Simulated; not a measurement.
# Ga2P (doublet): PBE, r2SCAN, B97M-V, PBE0, B3LYP, wB97M-V, B2PLYP, RPA-PBE over vertical spin and charge gaps and displaced geometries, cc-pVDZ

Aim: run Ga2P (doublet) with these functionals over vertical spin and charge gaps and displaced geometries, and hold them against the top wave-function level at the same points.

Program: an electronic-structure code, Gaussian basis. Level of theory: cc-pVDZ, all electrons in the functionals, frozen cores in the correlation of double hybrids and RPA. These are calculated values, not measurements.

The runs, in order: PBE, r2SCAN, B97M-V, PBE0, B3LYP, wB97M-V, B2PLYP, RPA-PBE, at charge 0, doublet; charge 0, quartet; charge 1, singlet; charge 1, triplet; displaced geometry v1; displaced geometry v2 (not every functional at every point).

25 further runs of the same task are left out: 2 for a known fault of the program, 12 that didn't finish, 11 set aside as unsound or not needed. Runs told in other sessions of the task aren't counted.

## (1) What is computed

The geometry is a PBE0/def2-TZVP stationary point (not a proven minimum). No spin-orbit coupling is included. The filled d shell of Ga may be among the frozen orbitals whatever the setting's name suggests.

3 atoms, charge 0, spin multiplicity 2.

Atoms are counted from 1 here; the program's logs count them from 0.

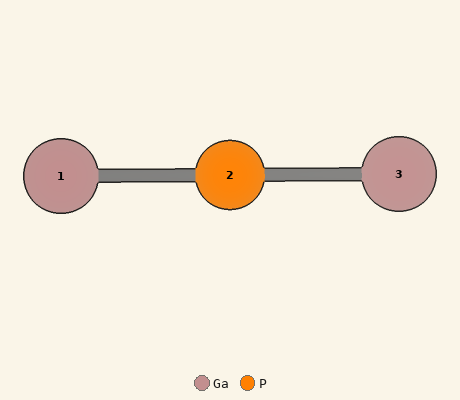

The structure; gallium pink, phosphorus orange; atoms are numbered from 1 in the order of the file.

Geometry (Å):

```xyz
3

Ga    0.0000    0.0000    2.3856
P     0.0000    0.0000    0.0000
Ga    0.0000    0.0000   -2.3856
```

No dispersion term is added; B97M-V, wB97M-V hold VV10 nonlocal correlation. B3LYP takes the VWN-RPA correlation.

The geometry shown and the zero of energy belong to the point charge 0, doublet. The yardstick, UCCSDT(Q), and other wave-function levels (R restricted, U unrestricted, valence and pair active spaces) come from earlier runs.

## (2) PBE, charge 0, doublet

Contents of in.yaml:

```yaml
crystal:
  periodic: [false, false, false]
  atoms:
    - {symbol: Ga, position_ang: [0.000000, 0.000000, 2.385600]}
    - {symbol: P, position_ang: [0.000000, 0.000000, 0.000000]}
    - {symbol: Ga, position_ang: [0.000000, 0.000000, -2.385600]}
basis:
  gaussian: {orbitals: cc-pVDZ}
magnetization: {spin_polarized: true, initial_magnetization: 1}
hamiltonian: {xc: {name: PBE}}
output: {orbitals: {seedname: orbitals}}
```

On the command line:

```sh
dft run in.yaml --threads 1 --pin off --events-out ev --progress --plain --max-ram 2393MiB
```

The program printed, cut to the lines that bear on the results:

```text
Functional definition: PBE
  name "PBE"
  cite "Perdew, Burke & Ernzerhof, Phys. Rev. Lett. 77, 3865 (1996) doi:10.1103/PhysRevLett.77.3865"
  parent pbe
[...]
840 factors; integrals over basis functions are off by at most 5.8e-4 eV
[...]
mean field -114022.48106717 eV, -4190.2488920050 hartree, gradient 4.3e-6 eV, S^2 0.758642; 16 other end points of the search recorded, 0 dependent functions left out
reference -114022.48110029 eV, -4190.2488932220 hartree; 39, 38 occupied and 33, 34 virtual orbitals, 840 factors
Total energy: -114022.48110029 eV, -4190.2488932220 hartree
```

Wall time 32 s (1 thread of Arm Neoverse V1, shared host).

From the report: ⟨S²⟩ of the determinant 0.759 (pure doublet: 0.75).

## (3) PBE, charge 0, quartet

in.yaml: that of step 2 with these lines changed.

```diff
@@ -8,3 +8,3 @@
   gaussian: {orbitals: cc-pVDZ}
-magnetization: {spin_polarized: true, initial_magnetization: 1}
+magnetization: {spin_polarized: true, initial_magnetization: 3}
 hamiltonian: {xc: {name: PBE}}
```

Same command.

The program printed, cut to the lines that bear on the results:

```text
Functional definition: PBE
  name "PBE"
  cite "Perdew, Burke & Ernzerhof, Phys. Rev. Lett. 77, 3865 (1996) doi:10.1103/PhysRevLett.77.3865"
  parent pbe
[...]
840 factors; integrals over basis functions are off by at most 5.8e-4 eV
[...]
mean field -114020.63729347 eV, -4190.1811345712 hartree, gradient 2.5e-6 eV, S^2 3.754287; 11 other end points of the search recorded, 0 dependent functions left out
reference -114020.63732794 eV, -4190.1811358378 hartree; 40, 37 occupied and 32, 35 virtual orbitals, 840 factors
Total energy: -114020.63732794 eV, -4190.1811358378 hartree
```

Wall time 24 s (1 thread of Arm Neoverse V1, shared host).

From the report: ⟨S²⟩ of the determinant 3.754 (pure quartet: 3.75).

From charge 0, doublet: +42.5 kcal/mol.

## (4) PBE, charge 1, triplet

in.yaml: that of step 3 with these lines changed.

```diff
@@ -8,3 +8,4 @@
   gaussian: {orbitals: cc-pVDZ}
-magnetization: {spin_polarized: true, initial_magnetization: 3}
+total_charge: 1
+magnetization: {spin_polarized: true, initial_magnetization: 2}
 hamiltonian: {xc: {name: PBE}}
```

Same command.

The program printed, cut to the lines that bear on the results:

```text
Functional definition: PBE
  name "PBE"
  cite "Perdew, Burke & Ernzerhof, Phys. Rev. Lett. 77, 3865 (1996) doi:10.1103/PhysRevLett.77.3865"
  parent pbe
[...]
840 factors; integrals over basis functions are off by at most 5.8e-4 eV
[...]
mean field -114015.23419011 eV, -4189.9825741850 hartree, gradient 3.9e-6 eV, S^2 2.005354; 13 other end points of the search recorded, 0 dependent functions left out
reference -114015.23422865 eV, -4189.9825756015 hartree; 39, 37 occupied and 33, 35 virtual orbitals, 840 factors
Total energy: -114015.23422865 eV, -4189.9825756015 hartree
```

Wall time 20 s (1 thread of Arm Neoverse V1, shared host).

From the report: ⟨S²⟩ of the determinant 2.005 (pure triplet: 2.00).

From charge 0, doublet: +167.1 kcal/mol.

## (5) PBE, displaced geometry v2

Contents of in.yaml:

```yaml
crystal:
  periodic: [false, false, false]
  atoms:
    - {symbol: Ga, position_ang: [0.084376, 0.005225, 2.380598]}
    - {symbol: P, position_ang: [-0.080498, 0.013599, 0.006591]}
    - {symbol: Ga, position_ang: [-0.003878, -0.018825, -2.387189]}
basis:
  gaussian: {orbitals: cc-pVDZ}
magnetization: {spin_polarized: true, initial_magnetization: 1}
hamiltonian: {xc: {name: PBE}}
output: {orbitals: {seedname: orbitals}}
```

Same command.

The program printed, cut to the lines that bear on the results:

```text
Functional definition: PBE
  name "PBE"
  cite "Perdew, Burke & Ernzerhof, Phys. Rev. Lett. 77, 3865 (1996) doi:10.1103/PhysRevLett.77.3865"
  parent pbe
[...]
840 factors; integrals over basis functions are off by at most 5.9e-4 eV
[...]
mean field -114022.48279567 eV, -4190.2489555261 hartree, gradient 1.1e-6 eV, S^2 0.758443; 12 other end points of the search recorded, 0 dependent functions left out
reference -114022.48282886 eV, -4190.2489567459 hartree; 39, 38 occupied and 33, 34 virtual orbitals, 840 factors
Total energy: -114022.48282886 eV, -4190.2489567459 hartree
```

It took 94 s on 1 thread of Arm Neoverse V1, shared host.

From the report: ⟨S²⟩ of the determinant 0.758 (pure doublet: 0.75).

From charge 0, doublet: 0.0 kcal/mol.

## (6) r2SCAN, charge 0, doublet

Contents of in.yaml:

```yaml
crystal:
  periodic: [false, false, false]
  atoms:
    - {symbol: Ga, position_ang: [0.000000, 0.000000, 2.385600]}
    - {symbol: P, position_ang: [0.000000, 0.000000, 0.000000]}
    - {symbol: Ga, position_ang: [0.000000, 0.000000, -2.385600]}
basis:
  gaussian: {orbitals: cc-pVDZ}
magnetization: {spin_polarized: true, initial_magnetization: 1}
hamiltonian: {xc: {name: r2SCAN}}
output: {forces: true}
```

Same command.

The program printed:

```text
Functional definition: r2SCAN
  name "r2SCAN"
  cite "Furness, Kaplan, Ning, Perdew & Sun, J. Phys. Chem. Lett. 11, 8208 (2020) doi:10.1021/acs.jpclett.0c02405"
  cite "Furness, Kaplan, Ning, Perdew & Sun, J. Phys. Chem. Lett. 11, 9248 (2020) doi:10.1021/acs.jpclett.0c03077"
  parent r2scan
  parameter k0 = 0.174
  parameter k1 = 0.065
  parameter a1 = 4.9479
  exchange = r2scan_x(k0 = k0, k1 = k1, a1 = a1)
  correlation = r2scan_c
840 factors; integrals over basis functions are off by at most 5.8e-4 eV
mean field evaluation 1: about -114036.2217 eV, gradient 2.3e1 eV
mean field evaluation 2: about -114003.9628 eV, gradient 5.5e1 eV
mean field evaluation 4: about -114040.6569 eV, gradient 2.0e0 eV
mean field evaluation 8: about -114040.6947 eV, gradient 1.0e-1 eV
mean field evaluation 16: about -114040.6949 eV, gradient 9.1e-5 eV
mean field evaluation 32: about -114040.8307 eV, gradient 5.8e-2 eV
mean field evaluation 64: about -114038.2734 eV, gradient 1.7e-1 eV
mean field evaluation 96: about -114040.6949 eV, gradient 1.2e-6 eV
mean field evaluation 128: about -114040.4097 eV, gradient 5.8e0 eV
mean field -114040.83096834 eV, -4190.9232384351 hartree, gradient 8.3e-6 eV, S^2 0.758167; 16 other end points of the search recorded, 0 dependent functions left out
the calculation of the forces begins
reference -114040.83098299 eV, -4190.9232389732 hartree; 39, 38 occupied and 33, 34 virtual orbitals, 840 factors
Total energy: -114040.83098299 eV, -4190.9232389732 hartree
Atom 0 at     0.000000     0.000000     2.385600 Å, force     0.000000     0.000000     0.069608 eV/Å
Atom 1 at     0.000000     0.000000     0.000000 Å, force    -0.000000    -0.000000    -0.000000 eV/Å
Atom 2 at     0.000000     0.000000    -2.385600 Å, force     0.000000     0.000000    -0.069608 eV/Å
Dipole moment:    -0.000000     0.000000    -0.000000 e Å
```

It took 98 s on 1 thread of Arm Neoverse V1, shared host.

From the report: ⟨S²⟩ of the determinant 0.758 (pure doublet: 0.75).

## (7) r2SCAN, charge 0, quartet

in.yaml: that of step 6 with these lines changed.

```diff
@@ -8,4 +8,3 @@
   gaussian: {orbitals: cc-pVDZ}
-magnetization: {spin_polarized: true, initial_magnetization: 1}
+magnetization: {spin_polarized: true, initial_magnetization: 3}
 hamiltonian: {xc: {name: r2SCAN}}
-output: {forces: true}
```

Launched as before.

The program printed, cut to the lines that bear on the results:

```text
Functional definition: r2SCAN
  name "r2SCAN"
  cite "Furness, Kaplan, Ning, Perdew & Sun, J. Phys. Chem. Lett. 11, 8208 (2020) doi:10.1021/acs.jpclett.0c02405"
  cite "Furness, Kaplan, Ning, Perdew & Sun, J. Phys. Chem. Lett. 11, 9248 (2020) doi:10.1021/acs.jpclett.0c03077"
  parent r2scan
[...]
840 factors; integrals over basis functions are off by at most 5.8e-4 eV
[...]
mean field -114039.01438886 eV, -4190.8564803705 hartree, gradient 5.2e-6 eV, S^2 3.761099; 14 other end points of the search recorded, 0 dependent functions left out
reference -114039.01440374 eV, -4190.8564809171 hartree; 40, 37 occupied and 32, 35 virtual orbitals, 840 factors
Total energy: -114039.01440374 eV, -4190.8564809171 hartree
```

It took 81 s on 1 thread of Arm Neoverse V1, shared host.

From the report: ⟨S²⟩ of the determinant 3.761 (pure quartet: 3.75).

From charge 0, doublet: +41.9 kcal/mol.

## (8) r2SCAN, charge 1, triplet

in.yaml: that of step 7 with these lines changed.

```diff
@@ -8,3 +8,4 @@
   gaussian: {orbitals: cc-pVDZ}
-magnetization: {spin_polarized: true, initial_magnetization: 3}
+total_charge: 1
+magnetization: {spin_polarized: true, initial_magnetization: 2}
 hamiltonian: {xc: {name: r2SCAN}}
```

Same command.

The program printed, cut to the lines that bear on the results:

```text
Functional definition: r2SCAN
  name "r2SCAN"
  cite "Furness, Kaplan, Ning, Perdew & Sun, J. Phys. Chem. Lett. 11, 8208 (2020) doi:10.1021/acs.jpclett.0c02405"
  cite "Furness, Kaplan, Ning, Perdew & Sun, J. Phys. Chem. Lett. 11, 9248 (2020) doi:10.1021/acs.jpclett.0c03077"
  parent r2scan
[...]
840 factors; integrals over basis functions are off by at most 5.8e-4 eV
[...]
mean field -114033.49407062 eV, -4190.6536124168 hartree, gradient 1.6e-6 eV, S^2 2.015449; 9 other end points of the search recorded, 0 dependent functions left out
reference -114033.49408679 eV, -4190.6536130111 hartree; 39, 37 occupied and 33, 35 virtual orbitals, 840 factors
Total energy: -114033.49408679 eV, -4190.6536130111 hartree
```

Wall time 53 s (1 thread of Arm Neoverse V1, shared host).

From the report: ⟨S²⟩ of the determinant 2.015 (pure triplet: 2.00).

From charge 0, doublet: +169.2 kcal/mol.

## (9) B97M-V, charge 0, doublet

in.yaml: that of step 8 with these lines changed.

```diff
@@ -8,4 +8,3 @@
   gaussian: {orbitals: cc-pVDZ}
-total_charge: 1
-magnetization: {spin_polarized: true, initial_magnetization: 2}
-hamiltonian: {xc: {name: r2SCAN}}
+magnetization: {spin_polarized: true, initial_magnetization: 1}
+hamiltonian: {xc: {name: B97M-V}}
```

Same command.

The program printed, cut to the lines that bear on the results:

```text
Functional definition: B97M-V
  name "B97M-V"
  cite "Mardirossian & Head-Gordon, J. Chem. Phys. 142, 074111 (2015) doi:10.1063/1.4907719"
  cite "Becke, J. Chem. Phys. 107, 8554 (1997) doi:10.1063/1.475007"
  cite "Vydrov & Van Voorhis, J. Chem. Phys. 133, 244103 (2010) doi:10.1063/1.3521275"
  # Of w^i u^j: cxij and so on, Table III.
[...]
  gx(w, u) = cx00 + cx01*u + cx02*u^2 + (cx10 + cx11*u)*w
[...]
      + integral(e_c_pw_mod_opposite_spin*gos(b97_w_opposite, b97_u_opposite)) + vv10(b, c)
840 factors; integrals over basis functions are off by at most 5.8e-4 eV
[...]
mean field -114019.76447329 eV, -4190.1490590213 hartree, gradient 5.4e-6 eV, S^2 0.756626; 7 other end points of the search recorded, 0 dependent functions left out
reference -114019.76452312 eV, -4190.1490608523 hartree; 39, 38 occupied and 33, 34 virtual orbitals, 840 factors
Total energy: -114019.76452312 eV, -4190.1490608523 hartree
```

Run time: 73 s. Hardware: 1 thread of Arm Neoverse V1, shared host; peak memory 0.27 GiB.

From the report: ⟨S²⟩ of the determinant 0.757 (pure doublet: 0.75).

## (10) B97M-V, charge 1, triplet

in.yaml: that of step 9 with these lines changed.

```diff
@@ -8,3 +8,4 @@
   gaussian: {orbitals: cc-pVDZ}
-magnetization: {spin_polarized: true, initial_magnetization: 1}
+total_charge: 1
+magnetization: {spin_polarized: true, initial_magnetization: 2}
 hamiltonian: {xc: {name: B97M-V}}
```

The command is unchanged.

The program printed, cut to the lines that bear on the results:

```text
Functional definition: B97M-V
  name "B97M-V"
  cite "Mardirossian & Head-Gordon, J. Chem. Phys. 142, 074111 (2015) doi:10.1063/1.4907719"
  cite "Becke, J. Chem. Phys. 107, 8554 (1997) doi:10.1063/1.475007"
  cite "Vydrov & Van Voorhis, J. Chem. Phys. 133, 244103 (2010) doi:10.1063/1.3521275"
  # Of w^i u^j: cxij and so on, Table III.
[...]
  gx(w, u) = cx00 + cx01*u + cx02*u^2 + (cx10 + cx11*u)*w
[...]
      + integral(e_c_pw_mod_opposite_spin*gos(b97_w_opposite, b97_u_opposite)) + vv10(b, c)
840 factors; integrals over basis functions are off by at most 5.8e-4 eV
[...]
mean field -114012.53385628 eV, -4189.8833387471 hartree, gradient 7.8e-6 eV, S^2 2.006488; 13 other end points of the search recorded, 0 dependent functions left out
reference -114012.53391160 eV, -4189.8833407803 hartree; 39, 37 occupied and 33, 35 virtual orbitals, 840 factors
Total energy: -114012.53391160 eV, -4189.8833407803 hartree
```

Run time: 1.8 min. Hardware: 1 thread of Arm Neoverse V1, shared host; peak memory 0.27 GiB.

From the report: ⟨S²⟩ of the determinant 2.006 (pure triplet: 2.00).

From charge 0, doublet: +166.7 kcal/mol.

## (11) PBE0, charge 0, doublet

in.yaml: that of step 10 with these lines changed.

```diff
@@ -8,4 +8,4 @@
   gaussian: {orbitals: cc-pVDZ}
-total_charge: 1
-magnetization: {spin_polarized: true, initial_magnetization: 2}
-hamiltonian: {xc: {name: B97M-V}}
+magnetization: {spin_polarized: true, initial_magnetization: 1}
+hamiltonian: {xc: {name: PBE0}}
+output: {forces: true, orbitals: {seedname: orbitals}}
```

Same command.

The program printed:

```text
Functional definition: PBE0
  name "PBE0"
  cite "Adamo & Barone, J. Chem. Phys. 110, 6158 (1999) doi:10.1063/1.478522"
  cite "Perdew, Burke & Ernzerhof, Phys. Rev. Lett. 77, 3865 (1996) doi:10.1103/PhysRevLett.77.3865"
  parent pbe
  parameter a = 0.25
  parameter kappa = 0.804
  parameter beta = 0.06672455060314922
  exchange = (1 - a)*pbe_x(kappa = kappa, mu = beta*pi^2/3) + a*exact_x
  correlation = pbe_c(beta = beta)
840 factors; integrals over basis functions are off by at most 5.8e-4 eV
mean field evaluation 1: about -114020.9513 eV, gradient 2.1e1 eV
mean field evaluation 2: about -114000.2581 eV, gradient 4.7e1 eV
mean field evaluation 4: about -114024.9061 eV, gradient 9.6e-1 eV
mean field evaluation 8: about -114024.9280 eV, gradient 1.0e-2 eV
mean field evaluation 16: about -114024.9280 eV, gradient 3.2e-5 eV
mean field evaluation 32: about -114025.1672 eV, gradient 4.4e-2 eV
mean field evaluation 64: about -114024.9278 eV, gradient 8.1e-3 eV
mean field -114025.16720672 eV, -4190.3476058125 hartree, gradient 2.1e-6 eV, S^2 0.755764; 7 other end points of the search recorded, 0 dependent functions left out
the calculation of the forces begins
reference -114025.16723197 eV, -4190.3476067408 hartree; 39, 38 occupied and 33, 34 virtual orbitals, 840 factors
Total energy: -114025.16723197 eV, -4190.3476067408 hartree
Atom 0 at     0.000000     0.000000     2.385600 Å, force    -0.000000    -0.000000     0.100668 eV/Å
Atom 1 at     0.000000     0.000000     0.000000 Å, force     0.000000    -0.000000    -0.000000 eV/Å
Atom 2 at     0.000000     0.000000    -2.385600 Å, force    -0.000000     0.000000    -0.100668 eV/Å
Dipole moment:    -0.000000     0.000000    -0.000000 e Å
```

It took 27 s on 1 thread of Arm Neoverse V1, shared host; peak memory 0.26 GiB.

From the report: ⟨S²⟩ of the determinant 0.756 (pure doublet: 0.75).

[end of part 1 of 3]
